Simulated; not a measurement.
# C on the F site in LiF: how the atoms around it move

C on the F site in LiF, a crystal with space group Fm3̄m: charge state −1, in a supercell of 54 atoms whose total spin moment was set to 2 μB. The atoms were relaxed with PBEsol.

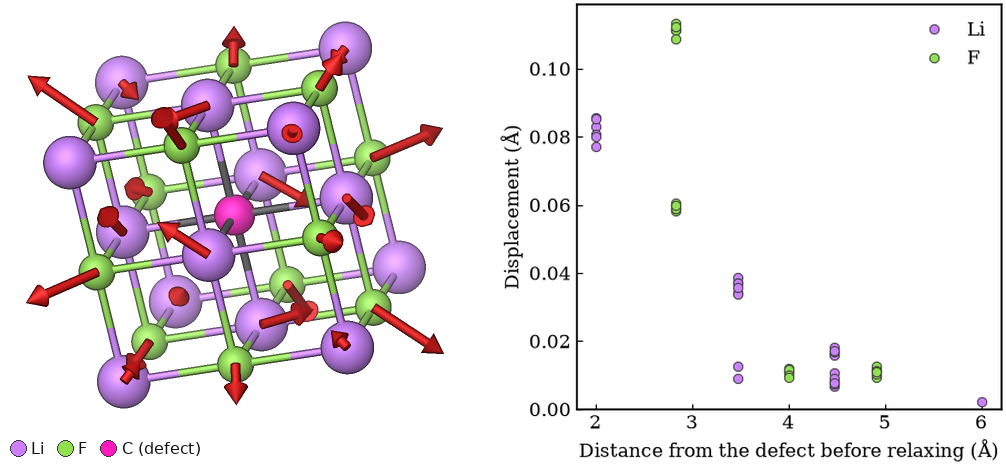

Left: the surroundings of the defect before relaxing, with arrows 13 times as long as the displacements. Right: how far each other atom moves.

The nearest neighbours of the C atom are six Li. Their distance from it stays at 2.01 Å. Most of their motion is sideways. The largest displacement of another atom is 0.11 Å; beyond 4.2 Å, half the shortest distance between a defect and its periodic image, no atom moves by more than 0.02 Å.

Measured cost: 30 s on 4 threads of Intel Xeon 6975P-C (Granite Rapids), shared host (relaxation of atoms, PBEsol, spin-polarised, Li27CF26, 54 atoms, charge -1, k-mesh 1×1×1, cutoff 420 eV).
